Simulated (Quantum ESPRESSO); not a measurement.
Consider MoP (P-6m2).

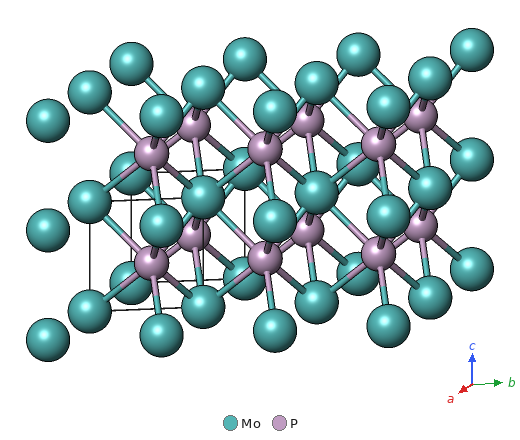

The structure (molybdenum teal, phosphorus pink). Bonds to atoms that aren't drawn are left out. 2×3×2 cells are drawn. Some periodic images of atoms are drawn too.

```
Mo P
1.0
     3.22300    0.00000    0.00000
    -1.61150    2.79120    0.00000
     0.00000    0.00000    3.19100
Mo P
1 1
Cartesian
  0.0000 0.0000 0.0000
  0.0000 1.8608 1.5955
```

Absorber: atom 2, with 6 Mo at 2.45 Å (trigonal prismatic, site symmetry -6m2). Method: Quantum ESPRESSO XSpectra, PBE, excited-electron core hole (neutral cell), 12-atom cell with 5.6 Å between holes, 6×6×5 k points, dipole transitions, Lorentzian half width 0.3 eV up to 4 eV, rising linearly to 2.5 eV at 25 eV.

Q: Predict the near-edge structure at the P K edge.

Main maxima up to 24 eV above the zero (height): 1.3 eV (1.77), 2.8 eV (1.88), 9.1 eV (1.03) and 19.0 eV (0.99). A K edge sees empty p states on the absorber. The total-energy difference is 2156.24 eV. One term is added: -15.96 eV, since the hole is spin-paired here and a spin-polarised one costs that much less in the free atom (computed apart). The photon energy is then 2140.28 eV. The functional leaves an error of a few eV in such absolute values.

The P K spectrum (energy from the energy zero of the input (xe0, at the border of filled and empty states); intensity scaled to a mean of 1 over the first 20 eV; the points at xe0, where the cut of filled states can leave a spike, are interpolated; polarised curves are means over the symmetry-equivalent atoms):

| E (eV) | isotropic | ε ⊥ c | ε ∥ c |
| --- | --- | --- | --- |
| -2.0 | 0.06 | 0.06 | 0.06 |
| -0.5 | 0.18 | 0.17 | 0.19 |
| 1.0 | 1.48 | 1.45 | 1.53 |
| 2.5 | 1.68 | 1.96 | 1.12 |
| 4.0 | 1.34 | 1.09 | 1.85 |
| 5.5 | 0.75 | 0.71 | 0.82 |
| 7.0 | 0.77 | 0.63 | 1.07 |
| 8.5 | 0.98 | 0.88 | 1.17 |
| 10.0 | 1.01 | 1.00 | 1.03 |
| 11.5 | 0.98 | 0.97 | 1.00 |
| 13.0 | 0.83 | 0.79 | 0.93 |
| 14.5 | 0.72 | 0.70 | 0.77 |
| 16.0 | 0.75 | 0.76 | 0.72 |
| 17.5 | 0.92 | 0.97 | 0.81 |
| 19.0 | 0.99 | 1.05 | 0.89 |
| 20.5 | 0.94 | 0.96 | 0.90 |
| 22.0 | 0.86 | 0.88 | 0.83 |
| 23.5 | 0.83 | 0.84 | 0.81 |
| 25.0 | 0.83 | 0.83 | 0.82 |
| 26.5 | 0.83 | 0.84 | 0.83 |
| 28.0 | 0.85 | 0.84 | 0.86 |
| 29.5 | 0.83 | 0.80 | 0.89 |
| 31.0 | 0.79 | 0.74 | 0.89 |

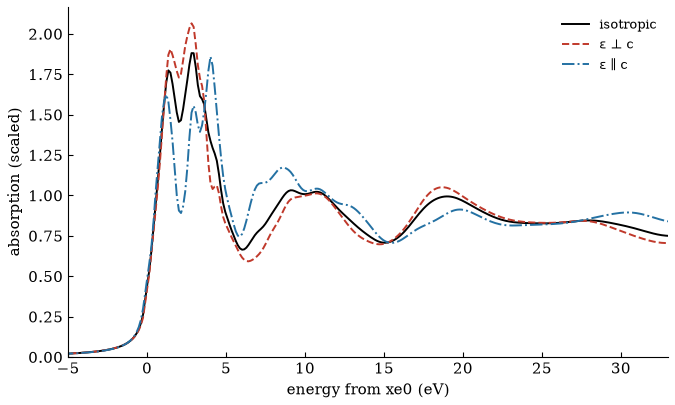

The P K edge.

The holes are only 5.6 Å apart, so the shape is probably not converged with cell size; no larger cell was run here. Lifetime broadening is put in by hand, and intensities beyond about 20 eV depend on it and on the partial waves. The structure is a published determination, not relaxed.

Run times and hardware (PBE, MoP, cutoff 49 Ry), on shared hosts:

| program | run | atoms | k-mesh | core hole | hardware | wall time |
| --- | --- | --- | --- | --- | --- | --- |
| Quantum ESPRESSO's pw.x | SCF | 2 | 10×10×8 | – | 4 MPI ranks of Intel Xeon Platinum 8488C (Sapphire Rapids) | 5.7 s |
| Quantum ESPRESSO's pw.x | SCF | 12 | 5×5×4 | XCH | 4 MPI ranks of Intel Xeon Platinum 8488C (Sapphire Rapids) | 46 s |
| Quantum ESPRESSO's xspectra.x | a stored spectrum broadened anew | 12 | 6×6×5 | XCH | 1 thread of Intel Xeon Platinum 8488C (Sapphire Rapids) | 5.6 s |

Each time is that of one step. Some steps read the files of earlier runs, which need not all be listed here.

[Banner, clock and machine lines of the logs are left out without a mark of their own.]

[Logs are printed without paths, hosts, clocks, repeated set-up lines and the standing remarks that a program may print on its own settings, such as how far it seeks lower states.]

[Hosts, paths, dates, database ids (printed as entryN), source tags and the programs' standing remarks are cut or masked in the printed files.]

[Lists of maxima count a maximum above −3 eV only where it reaches 4 % of the highest in the window and stands out from its surroundings by 2 % of it (1.5 % where it reaches 55 %); shoulders and weaker maxima are passed over, and of the rest the first, up to two pre-edge ones and the few strongest are named.]

[This study's Quantum ESPRESSO runs used version 7.5.]
